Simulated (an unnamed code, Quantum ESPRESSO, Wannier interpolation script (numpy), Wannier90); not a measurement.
# CaCd in the unnamed code and in Quantum ESPRESSO with Wannier90, part 2 of 2

The same cell of CaCd goes through two programs. Which numbers are robust?

unnamed code, and Quantum ESPRESSO with Wannier90; PBE, plane waves, spinors with spin–orbit coupling; Wannier interpolation.

So far. Step 4 (Sums over the zone): On the meshes from coarse to fine the spin Hall component z:xy at 100 K reads 111, 124 and 117 (hbar/e) S/cm. The last step changes it by about 6 %. Step 5 (SCF on spinors, Quantum ESPRESSO): The run, held to time reversal, converged; its Fermi energy lies at 9.58 eV on this program's zero.

### Step 9. Berry-phase sums

Level of this step: Wannier interpolation of PBE plane-wave DFT on spinors with spin-orbit coupling, PseudoDojo norm-conserving fully relativistic potentials; rigid bands, intrinsic parts (Wannier interpolation script (numpy)).

The same sums are made on Wannier90's model.

A script takes Wannier90's subspace and gauge as they are, with no iterations of its own, and reads the exact spin matrices. Pairs of states closer than 0.02 eV are damped in the spin and orbital sums (the key broadening serves the optics alone). Meshes are rounded to multiples of the Wannier mesh, and the results are averaged over the point group, which imposes its zeros and equalities. 

File berry.in:

```
seed = w
model = wannier90
reduce_mesh = true
fermi_energy = 9.58128
temperature = 100
threads = 2
electrons = 14
meshes = 24 24 24  56 56 56  84 84 84
outer_window = 0.43 37.52
frozen_window = 0.43 12.58
broadening = 0.05
```

Launch:

```bash
python berry.py berry.in
```

The program printed:

```text
Wannier interpolation of Berry-phase quantities

 bands 74, functions 36, k-points 64 (4 4 4), neighbours 6
 states in the outer window: 64 to 72; frozen: 16 to 22
 subspace: Omega_I = 35.1294 A^2 [...]; least singular value of the projections 1.41e-01; [...]; share on the trial orbitals 0.9689
 total spread 44.0809 A^2
   n      centre (A)                     spread (A^2)
   1   -0.9610   -0.0004    0.0002     1.5266
   2    0.9607   -0.0010   -0.0002     1.5255
   3   -0.0002   -0.0002   -0.9609     1.5269
   4    0.0002    0.0000    0.9611     1.5268
   5    0.9611    0.0004   -0.0003     1.5262
   6   -0.9612    0.0007   -0.0001     1.5273
[...]
sums are averaged over 96 operations of the point group (48 with time reversal)
 Fermi level of the model for 14 electrons at 100 K: 9.5567 eV (-25 meV from the typed one)
 model ready after 6 s

 anomalous Hall conductivity at the Fermi level (S/cm)
   mesh            T = 0: yz          zx          xy    |  T: yz          zx          xy       seconds   points summed
   24   24   24          0.0         0.0         0.0  |         0.0         0.0         0.0      17.2     13824
   56   56   56          0.0         0.0         0.0  |         0.0         0.0         0.0       9.6      7680
   84   84   84          0.0         0.0         0.0  |         0.0         0.0         0.0      23.2     18304
 mesh 24 24 24: spin Hall z:xy x:yz y:zx     110.6     110.6     110.6; orbital     967.6     967.6     967.6; Nernst   0.000   0.000   0.000
 mesh 56 56 56: spin Hall z:xy x:yz y:zx     118.4     118.4     118.4; orbital     977.5     977.5     977.5; Nernst   0.000   0.000   0.000
 mesh 84 84 84: spin Hall z:xy x:yz y:zx     111.1     111.1     111.1; orbital     963.8     963.8     963.8; Nernst   0.000   0.000   0.000
 largest part removed by the averaging on the shifted mesh 24 24 24 (noise of model and mesh): ahc 1, shc 14, ohc 118

 at the Fermi level, T = 100 K: states below 14.002, density of states 1.325 /eV a cell
[...]
plasma energies xx yy zz (eV):    6.002    6.002    6.002
[...]
spin Hall conductivity ((hbar/e) S/cm); rows current, columns field
   x         0.0        0.0        0.0
             0.0        0.0      111.1
             0.0     -111.1        0.0
   y         0.0        0.0     -111.1
             0.0        0.0        0.0
           111.1        0.0        0.0
   z         0.0      111.1        0.0
          -111.1        0.0        0.0
             0.0        0.0        0.0
 orbital (atom-centred) Hall conductivity ((hbar/e) S/cm); rows current, columns field
   x         0.0        0.0        0.0
             0.0        0.0      963.8
             0.0     -963.8        0.0
   y         0.0        0.0     -963.8
             0.0        0.0        0.0
           963.8        0.0        0.0
   z         0.0      963.8        0.0
          -963.8        0.0        0.0
             0.0        0.0        0.0
[...]
done after 57 s
```

The job ended after 57 s (2 threads of Arm Neoverse V2, shared host; peak memory 0.35 GiB; 1.8 min of CPU time).

Counting electrons on the dense mesh moves the Fermi energy by -25 meV from the typed one; the mesh and smearing of the self-consistent run and the miss of the model all enter. All sums of the script use the moved value.

The model follows the run's bands within 1.5 eV of the Fermi energy to 16 meV r.m.s. and 57 meV at worst, inside the 50 and 400 meV that were set as limits.

On the meshes from coarse to fine the spin Hall component z:xy at 100 K reads 111, 118 and 111 (hbar/e) S/cm. The last step changes it by about 7 %.

### Step 10. The two chains compared

Potentials: PAW in the unnamed code, norm-conserving in Quantum ESPRESSO. Cutoffs 420 and 1183.7 eV, self-consistent meshes 6×6×6 and 6×6×6, smearing 0.05 and 0.05 eV.

```
                                              quantity  unnamed  Quantum ESPRESSO
                spin Hall conductivity ((hbar/e) S/cm)      117               111
miss along the path near the Fermi energy, r.m.s. (eV)  0.02643            0.0157
```

The runs together, line z:xy. The spin Hall conductivity, z:xy by shift of the Fermi energy, zero at the neutral filling; values in (hbar/e) S/cm:

```
shift of the Fermi energy (eV)  unnamed  Quantum ESPRESSO
                         -1.50    11.2              10.5
                         -1.25    13.9              14.9
                         -1.00    19.6              19.5
                         -0.75    38.5              35.2
                         -0.50     0.9              -4.6
                         -0.25      40              26.5
                          0.00     117               111
                          0.25     118               132
                          0.50     100               140
                          0.75    48.1              65.5
                          1.00   -17.2             -26.3
                          1.25   -51.1             -55.4
                          1.50   -49.1             -30.9
```

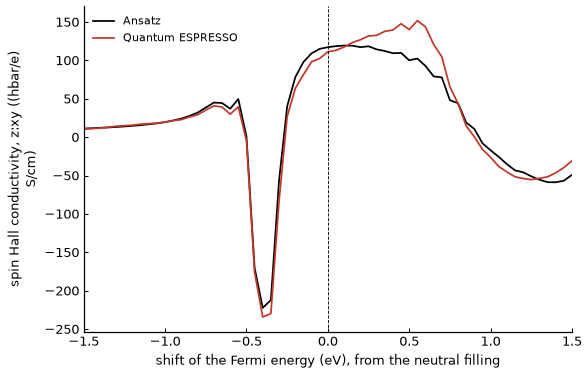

Spin Hall conductivity, z:xy, plotted against shift of the Fermi energy.

### Step 11. Size in conductance quanta

The volume an atom is 27.64 Å³, and its cube root, d = 3.02 Å, serves as a length scale. One conductance quantum over that length gives (e²/h)/d = 3.874×10⁻⁵ S / 3.02×10⁻⁸ cm = 1283 S/cm. The computed 111 (ħ/e) × S/cm is 0.09 of that. For a sample with a resistivity of 50 μΩ cm (σ = 2×10⁴ S/cm, a value assumed for the example) the spin Hall angle, θ = (2e/ħ) σ_s/σ, would be 2 × 111/20000 = 1.1 %; authors who leave out the factor 2 quote half of that.

### Step 12. Summary of results

```json
{
 "spin Hall conductivity, the unnamed code": "117 (hbar/e) S/cm",
 "spin Hall conductivity, Quantum ESPRESSO": "111 (hbar/e) S/cm"
}
```

In words: The spin Hall conductivities, 117 and 111, differ by 5.1 % of the larger, which lies inside the last mesh step of the sums (7.3), so no difference between the programs is shown. Over the scan the two curves (z:xy) lie furthest apart at a shift of 0.60 eV (92.7 against 144), which is 22 % of the larger curve's peak. Both models are summed by one script on like meshes, so this tests the states and the Wannier functions, not the sum. The spin operators differ too: projected for the unnamed code, exact for Quantum ESPRESSO. postw90, at 0 K, on coarse meshes and at the typed Fermi energy (+25 meV from the one used above), gives a spin Hall component z:xy of 232 on 12×12×12; sums at 0 K on such meshes scatter, so these are rough checks. The orbital Hall values in the logs, 958 and 964, use the same shells but different trial orbitals. Only the intrinsic part is computed; wherever there are carriers, scattering adds side-jump and skew parts of either sign. The cell comes from a database of computed structures and need not be a phase that has been made.

[Logs and program files are shortened in this print: banners, set-up blocks, solver, clock and traceback lines can be left out without a mark of their own.]

[Logs are printed without paths, hosts, clocks, repeated set-up lines and the standing remarks that a program may print on its own settings, such as how far it seeks lower states.]

[Hosts, paths, dates, database ids (printed as entryN), source tags and the programs' standing remarks are cut or masked in the printed files.]

[Where a cell is said to come from a database of computed structures, the database is the Materials Project.]

[Lattice constants of own cells that a recipe calls measured were typed without a cited source.]

[This study's Quantum ESPRESSO runs used version 7.5.]
